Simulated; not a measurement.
## Run report: GaP, geometry relaxation

GaP (2 atoms in the cell), computed with DFT PBE, scalar-relativistic, plane waves, PAW, no spin polarisation.

The structure derives from an entry of the Crystallography Open Database. It belongs to a series of runs on one base structure; here: film's bulk on the substrate's plane, third vector and atoms relaxed. Figures and captions count atoms from 1; the log counts them from 0 in places.

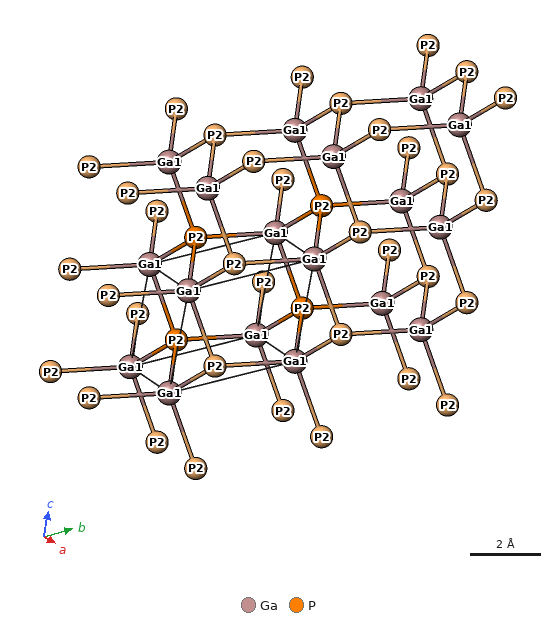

Fig. 1: The structure as given in the input (ball-and-stick view of the reduced cell, repeated 1 × 2 × 2, seen slightly off an axis; neighbours outside the cell are drawn fainter; atoms are numbered from 1 in the order of the input).

The input:
```yaml
crystal:
  lattice:
    - [3.8938964361, 0.0, 0.0]
    - [-1.9469482181, 3.3722132334, 0.0]
    - [1.9469482181, -1.1240710778, 3.177159285]
  atoms:
    - { symbol: Ga, position: [0.0, 0.0, 0.0] }
    - { symbol: P, position: [0.75, 0.25, 0.75] }
basis:
  ecutwfc: 420
kpoints:
  mp_grid: { grid: [9, 9, 8] }
hamiltonian:
  xc: pbe
scf:
  occupations: { method: gaussian, width: 0.02 }
output:
  forces: true
  stress: true
  eigenvalues: true
  write_density: true
  write_potential: true
  elf: true
  volumetric_format: npy
relax:
  adjacent_minimum: "off"
  f_tol: 0.01
  max_steps: 50
  cell: { fix: [a, b, gamma], stress_tol: 0.1 }
```

Launch command:
```bash
dft run input.yaml --threads 1 --pin off --max-ram 2560MiB --backend cpu --events-out ev --progress --plain --runs-dir out
```

What the program printed:
```
Warning: crystal.symmetry: narrowed to the stabiliser of the k-point mesh — unitary ops 6 → 2; excluded 4 operations that carry a point of the 9×9×8 mesh (shift [0, 0, 0]) off the mesh (the run samples exactly the mesh kpoints.mp_grid names, as under crystal.symmetry.detect: false, and its converged state has the mesh's symmetry, not the crystal's; ε∞, the Born charges and the force constants of a linear response (`dielectric:` by the response, `phonons.method: dfpt`) are averaged over those of the crystal's operations that the state keeps within a tolerance, where `mesh_tensors`, `unaveraged_element` or `gamma_mean_max_change_ev_ang2` stands beside them; a row that `dielectric.field_direction` solves alone is averaged likewise, with nothing beside; a Γ-centred mesh of equal divisions is mapped onto itself by every operation and keeps the whole group, as does a half-shifted one under kpoints.further_shifts: images)
Engine: dft, x86_64-unknown-linux-gnu
Pseudopotentials: kind: paw
Pseudopotential: Ga, paw, valence charge 13, recommended cutoff 420 eV (normal), Ga.paw
Pseudopotential: P, paw, valence charge 5, recommended cutoff 420 eV (normal), P.paw
Functional definition: PBE
  parameter kappa = 0.804
  parameter beta = 0.06672455060314922
  exchange = pbe_x(kappa = kappa, mu = beta*pi^2/3)
  correlation = pbe_c(beta = beta)
Crystal: 2 atoms, lattice volume = 41.719 Å³
Basis set: ecut = 420 eV, 869 PW (Γ), exchange–correlation on 54×54×54 points (8 copies of the dense FFT grid, shifted against one another)
Bands: 13, of which v1, the nominal top of the filled ones, is band 9 counted from 1 (8 counted from 0)
Symmetry: 2 space group operations
k-points: 185 of 648 (time reversal used)
Non-local potential: Ga, projectors of the file, l = 0: 2, l = 1: 2, l = 2: 3, l = 3: 1
Non-local potential: P, projectors of the file, l = 0: 2, l = 1: 2, l = 2: 2
PAW form: soft (Blöchl's): semilocal exchange-correlation on the pseudo side does not see the compensation charge
PAW one-centre angular grid: Ga, 590 points (default); XC on 64 Gauss nodes
PAW one-centre angular grid: P, 110 points (default); XC on 64 Gauss nodes
Initial density: superposition of atomic densities (neutral atoms: chi_scale 0, normalization atom), corrected by the library's trained network
Initial wavefunctions: pseudopotential atomic-orbital guess
Functional: x = pbe(κ = 0.804, μ = 0.2195149727645171), c = pbe(β = 0.06672455060314922)
SCF iter   1: F=—  HF=-4539.559690 eV  |F-HF|=—  |Δ(HF+E_count)|=         —  Δρ=1.60e-3  dr2=1.51e-3  ethr=1.77e-3  ⟨swp⟩=6.6  Hψ=16512  notcnv=0
preconditioner: auto → none  [insulator: Δε(μ)=1.567 eV  Ē_g=15.383 eV  σ=0.020 eV  W_gap=1.00  n_scr=14 (ndim 8)  ℏωp=24.4 eV  f_vac=0.017  D(μ)=0.00/eV (n_scr^D=0)  ε∞_Penn≈3.5]
SCF iter   2: F=—  HF=-4539.558867 eV  |F-HF|=—  |Δ(HF+E_count)|=   8.23e-4  Δρ=1.20e-3  dr2=4.39e-4  ethr=8.39e-6  ⟨swp⟩=2.5  Hψ=6430  notcnv=0
SCF iter   3: F=—  HF=-4539.558698 eV  |F-HF|=—  |Δ(HF+E_count)|=   1.69e-4  Δρ=3.63e-4  dr2=5.21e-5  ethr=2.44e-6  ⟨swp⟩=2.0  Hψ=4717  notcnv=0
SCF iter   4: F=—  HF=-4539.558745 eV  |F-HF|=—  |Δ(HF+E_count)|=   4.73e-5  Δρ=1.07e-4  dr2=3.78e-6  ethr=2.89e-7  ⟨swp⟩=3.0  Hψ=4086  notcnv=0
SCF iter   5: F=—  HF=-4539.558749 eV  |F-HF|=—  |Δ(HF+E_count)|=   3.78e-6  Δρ=3.01e-5  dr2=3.73e-7  ethr=2.10e-8  ⟨swp⟩=2.0  Hψ=4067  notcnv=0
SCF iter   6: F=-4539.558749 eV  HF=-4539.558749 eV  |F-HF|=2.06e-8  |Δ(HF+E_count)|=   3.82e-7  Δρ=9.95e-6  dr2=2.47e-8  ethr=5.56e-10  ⟨swp⟩=11.0  Hψ=18663  notcnv=0
SCF 1 converged in 6 iterations: F = -4539.558749 eV  dr2 = 2.47e-8
  greatest PAW one-centre occupation: 0.994 electrons in one spin orbital (limit 2), on the Ga atom at site 0 (counted from 0), in its partial waves of l = 2
relax step   1: F+E_penalty+E_count = -4539.55874948 eV  Δ(F+E_penalty+E_count) = +0.000e0 eV  max|allowed force component| = 5.660e-3 eV/Å  Δτ_max = 0.0000 Å  P = +0.023 GPa  Ω = 41.719 Å³  fix = [a, b, gamma]  reactions: a -0.018, b -0.018 GPa; gamma +0.011 GPa/rad  (6 SCF iters, dr2 threshold 1.00e-7 eV, accepted)
Crystal: 2 atoms, lattice volume = 41.737 Å³
Initial density: handed on by an earlier stage of this run
Initial wavefunctions: those handed on with the density
iter 1 solved again at ethr=2.94e-9 eV; its pass at ethr=3.10e-3 eV (dr2=5.29e-7 eV) is discarded
SCF iter   1: F=—  HF=-4539.558752 eV  |F-HF|=—  |Δ(HF+E_count)|=         —  Δρ=3.53e-5  dr2=6.39e-7  ethr=2.94e-9  ⟨swp⟩=3.0  Hψ=17142  notcnv=0
preconditioner: auto → none  [insulator: Δε(μ)=1.577 eV  Ē_g=15.375 eV  σ=0.020 eV  W_gap=1.00  n_scr=14 (ndim 8)  ℏωp=24.4 eV  f_vac=0.011  D(μ)=0.00/eV (n_scr^D=0)  ε∞_Penn≈3.5]
SCF iter   2: F=—  HF=-4539.558752 eV  |F-HF|=—  |Δ(HF+E_count)|=   2.89e-7  Δρ=1.41e-5  dr2=6.90e-8  ethr=2.94e-9  ⟨swp⟩=2.6  Hψ=3694  notcnv=0
SCF iter   3: F=-4539.558752 eV  HF=-4539.558752 eV  |F-HF|=4.70e-9  |Δ(HF+E_count)|=   2.84e-8  Δρ=6.33e-6  dr2=1.31e-8  ethr=1.54e-10  ⟨swp⟩=9.1  Hψ=16714  notcnv=0
SCF 2 converged in 3 iterations: F = -4539.558752 eV  dr2 = 1.31e-8
relax step   2: F+E_penalty+E_count = -4539.55875220 eV  Δ(F+E_penalty+E_count) = -2.721e-6 eV  max|allowed force component| = 3.725e-3 eV/Å  Δτ_max = 0.0001 Å  P = -0.009 GPa  Ω = 41.737 Å³  energy of the carried Pulay correction = -4.210e-6 eV  fix = [a, b, gamma]  reactions: a -0.029, b -0.029 GPa; gamma +0.013 GPa/rad  (3 SCF iters, dr2 threshold 2.77e-8 eV, accepted)
Initial wavefunctions: pseudopotential atomic-orbital guess (no wavefunctions were taken with the density)
iter 1 solved again at ethr=1.19e-6 eV; its pass at ethr=3.10e-3 eV (dr2=2.15e-4 eV) is discarded
SCF iter   1: F=—  HF=-4539.558757 eV  |F-HF|=—  |Δ(HF+E_count)|=         —  Δρ=5.91e-6  dr2=1.17e-8  ethr=1.19e-6  ⟨swp⟩=3.0  Hψ=21900  notcnv=0
eigensolver tolerance schedule: the retry pair's looser diagonalisation over-reported the residual by 18365.37 of it (diagonalisation noise at an unbounded share of the residual, at the tolerance the schedule requests for it); recorded, not acted on — ethr = c·dr2/N_el stays at c = 1.0e-1
SCF iter   2: F=—  HF=-4539.558757 eV  |F-HF|=—  |Δ(HF+E_count)|=   3.52e-7  Δρ=2.60e-6  dr2=1.94e-9  ethr=6.49e-11  ⟨swp⟩=3.5  Hψ=5868  notcnv=0
SCF iter   3: F=—  HF=-4539.558757 eV  |F-HF|=—  |Δ(HF+E_count)|=   1.94e-9  Δρ=1.29e-6  dr2=4.86e-10  ethr=1.08e-11  ⟨swp⟩=2.7  Hψ=3961  notcnv=0
SCF iter   4: F=-4539.558757 eV  HF=-4539.558757 eV  |F-HF|=1.82e-11  |Δ(HF+E_count)|=  7.81e-10  Δρ=2.18e-7  dr2=1.21e-11  ethr=1.00e-12  ⟨swp⟩=5.8  Hψ=14445  notcnv=0
SCF 3 converged in 4 iterations: F = -4539.558757 eV  dr2 = 1.21e-11
relax step   3: F+E_penalty+E_count = -4539.55875697 eV  Δ(F+E_penalty+E_count) = -4.766e-6 eV  max|allowed force component| = 3.733e-3 eV/Å  Δτ_max = 0.0000 Å  P = -0.009 GPa  Ω = 41.737 Å³  fix = [a, b, gamma]  reactions: a -0.029, b -0.029 GPa; gamma +0.013 GPa/rad  stress off target by 2.98e-2 GPa on what of the cell is left free  SCF on the basis re-selected at this cell (its energy is not comparable with the rows above)  (4 SCF iters)
```

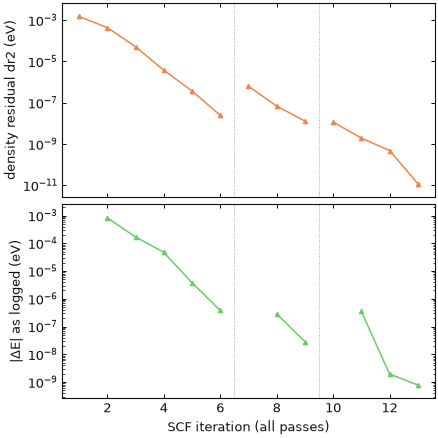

Fig. 2: Convergence of the self-consistent field: density residual dr2 and size of the energy change against the SCF iteration. The dotted lines part the SCF passes of the relaxation: geometry steps, rejected trials and re-solves on a re-selected basis. The passes take 6, 3 and 4 iterations.

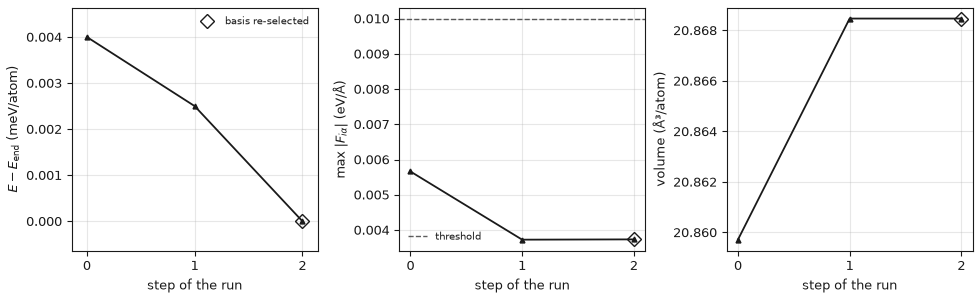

Fig. 3: Progress of the relaxation, step by step (the first geometry is step 0 here and step 1 in the log). The atoms keep their places relative to the cell (all moves are under 0.005 Å). The space group stays F-43m (No. 216). After 1 geometry step the energy has fallen by next to nothing (0.0 meV per atom). Largest force component: 0.0057 eV/Å at the start, 0.0037 eV/Å at the end. Pressure: 0.02 GPa at the start and −0.01 GPa at the end. A last SCF at the same geometry on a re-selected plane-wave basis shifts the energy by next to nothing (0.0 meV per atom).

```
basis re-selected at this cell: Δ(F+E_penalty+E_count) = -4.766e-6 eV, ΔP = +0.000 GPa vs the last step (what re-selecting the basis moved, of the pressure what is left beyond the Pulay correction that the steps carried, after the strain that the cell walked since its last selection, with what the two solves' SCF thresholds leave and, on support functions, any second-order correction that the steps lacked; it is no measure of the basis error at this ecutwfc). This SCF's stress stands 2.98e-2 GPa from its target on what of the cell is left free (relax.cell.stress_tol is 1.00e-1 GPa) and its largest allowed force component is 3.73e-3 eV/Å (relax.f_tol is 1.00e-2 eV/Å): within both
SCF converged after 4 iterations
Free energy (F): -4539.558757 eV
Harris-Foulkes:  -4539.558757 eV  (|F-HF|=1.82e-11)
Internal energy: -4539.558757 eV  (E = F + TS)
E sigma→0 (E₀):  -4539.558757 eV
Fermi energy:    7.493722 eV
--- Per-component energies (eV) ---
  E_band       = -63.801161
  E_kinetic    = 185.363993
  E_local      = -2220.865848  (includes V_loc(G=0)·N_el)
  E_nonlocal   = 458.823649
  E_hartree    = 1025.314544
  E_xc         = -130.302326
  E_vxc        = -118.397994  (∫ρ·V_xc dr)
  E_paw        = -2558.550966  (= ΣΔE_a)
  E_vpaw       = -419.354171  (= ΣTr[D̂ρ^β])
  E_aug_tail   = -0.000085  (compensation charges beyond the density's cutoff)
  E_ewald      = -1299.341716
  E_smearing   = -0.000000  (= −TS)
  E_closure    = 0.000000  (closes the sum)
  Σ components = -4539.558757   (vs F -4539.558757, Δ=0.00e0)
--- Forces (eV/Å), atoms counted from 1 ---
  atom   1  Ga     0.00059266    -0.00034217    -0.00373317
  atom   2  P     -0.00059263     0.00034215     0.00373294
  max |Σ_I F_I| component: 2.32e-7 eV/Å
--- Stress (GPa, compression-positive) ---
       -0.030516       0.002574       0.000915
        0.002574      -0.027543      -0.000528
        0.000915      -0.000528       0.029735
  P = ⅓ Tr σ = -0.0094 GPa (-0.094 kbar)
--- Band table (eV; the first three rows and the last of 185) ---
  k-point 0: bands = ["-7.7779", "-7.7779", "-7.7778", "-7.6873", "-7.6872", "-5.5615", "6.7040", "6.7047", "6.7052", "8.2822", "10.5952", "10.5966", "10.6001"]
  k-point 1: bands = ["-7.7899", "-7.7736", "-7.7735", "-7.6873", "-7.6872", "-5.3671", "5.0806", "6.4858", "6.4859", "8.9857", "10.9315", "10.9327", "11.1095"]
  k-point 2: bands = ["-7.8166", "-7.7645", "-7.7644", "-7.6861", "-7.6860", "-4.8165", "2.8960", "6.0700", "6.0703", "8.7543", "11.4282", "11.4286", "12.8978"]
  k-point 184: bands = ["-7.8803", "-7.7254", "-7.7208", "-7.7135", "-7.6700", "-2.7223", "0.1476", "3.5972", "4.2332", "8.5951", "9.4658", "16.0179", "16.1925"]
--- Relaxed structure (2 steps of the walk, 2 accepted, 1 SCFs on fresh bases) ---
  F+E_penalty+E_count = -4539.55875697 eV   max|allowed force component| = 3.733e-3 eV/Å   (the final SCF, on the basis selected at the relaxed cell)
  cell:  # Å, volume = 41.7369 Å³
    - [3.893896419862058, 9.4144195789846e-9, 0.0003558093840126278]
    - [-1.9469482018279032, 3.3722132239841587, -0.0003558093942257948]
    - [1.9472385239439727, -1.1242386859465867, 3.178730165741795]
  atoms:
    - { symbol: Ga, position: [-1.3200108334928368e-5, 1.3200108334928367e-5, 2.2526803044167067e-5] }
    - { symbol: P, position: [0.7500132001083352, 0.249986799891665, 0.7499774731969555] }
```

Trajectory as extended XYZ (Å, eV, eV/Å), 3 frames, from step=1 to step=3:
```
2
Lattice="3.8939 0.0000 0.0000 -1.9469 3.3722 0.0000 1.9469 -1.1241 3.1772" Properties=species:S:1:pos:R:3:forces:R:3 step=1 energy=-4539.55875 pressure_GPa=0.02
Ga    0.0000    0.0000    0.0000    0.0007  -0.0004  -0.0057
P     3.8939    0.0000    2.3829   -0.0007   0.0004   0.0057
2
Lattice="3.8939 0.0000 0.0004 -1.9469 3.3722 -0.0004 1.9472 -1.1242 3.1787" Properties=species:S:1:pos:R:3:forces:R:3 step=2 energy=-4539.55875 pressure_GPa=-0.01
Ga    0.0000    0.0000    0.0001    0.0006  -0.0003  -0.0037
P     3.8941   -0.0001    2.3842   -0.0006   0.0003   0.0037
2
Lattice="3.8939 0.0000 0.0004 -1.9469 3.3722 -0.0004 1.9472 -1.1242 3.1787" Properties=species:S:1:pos:R:3:forces:R:3 step=3 energy=-4539.55876 pressure_GPa=-0.01
Ga    0.0000    0.0000    0.0001    0.0006  -0.0003  -0.0037
P     3.8941   -0.0001    2.3842   -0.0006   0.0003   0.0037
```

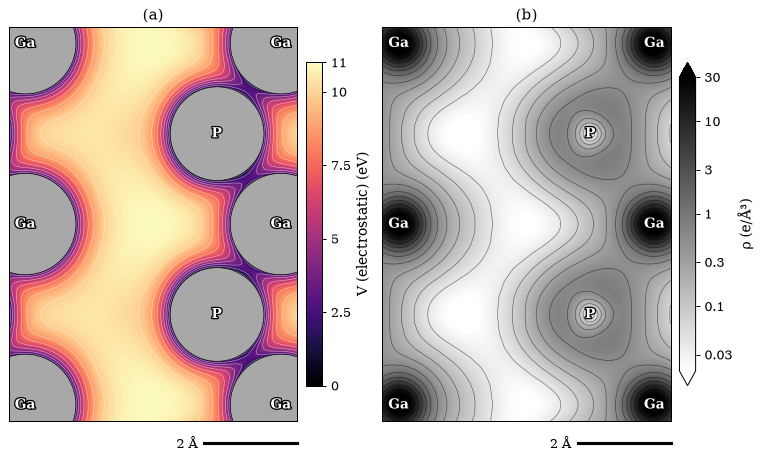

Fig. 4: (a) electrostatic potential energy of an electron; (b) valence charge density (pseudo) on the (101̄) plane of the conventional cell. Grey discs, where drawn, cover atomic cores. Atoms in the plane: Ga and P. Ga–P (2.38 Å): ρ is about 0.53 e/Å³ halfway. Away from the nuclei the density in this plane falls to 0.02 e/Å³ at its lowest. Outside the cores the potential energy rises away from the atoms and is highest about 2.4 Å from the nearest atoms; outside the discs it spans about 10 eV, and its zero is arbitrary. The fields are those of the smooth PAW valence density.

Results in brief:

| quantity | value |
| --- | --- |
| outcome | converged |
| space group (tolerance 0.01 Å) | F-43m (216) |
| electrons treated | 18 |
| free energy | −4539.5588 eV |
| Fermi energy | 7.494 eV |
| gap on the k-point mesh | 1.58 eV |
| pressure | −0.01 GPa |
| final volume | 41.74 Å³ |
| largest force (length of the vector) at the end | 0.004 eV/Å |
| final cell | a = 3.894 Å, b = 3.894 Å, c = 3.894 Å, α = 120.01°, β = 59.99°, γ = 120.00° |
| hardware | 1 thread of Intel Xeon (Sapphire Rapids), 192 GiB of memory available, shared host |
| wall time | 28 s |
| peak memory | 0.47 GiB |

Notes:

Warnings of the run: the k-point mesh lowers the symmetry that the run can use.
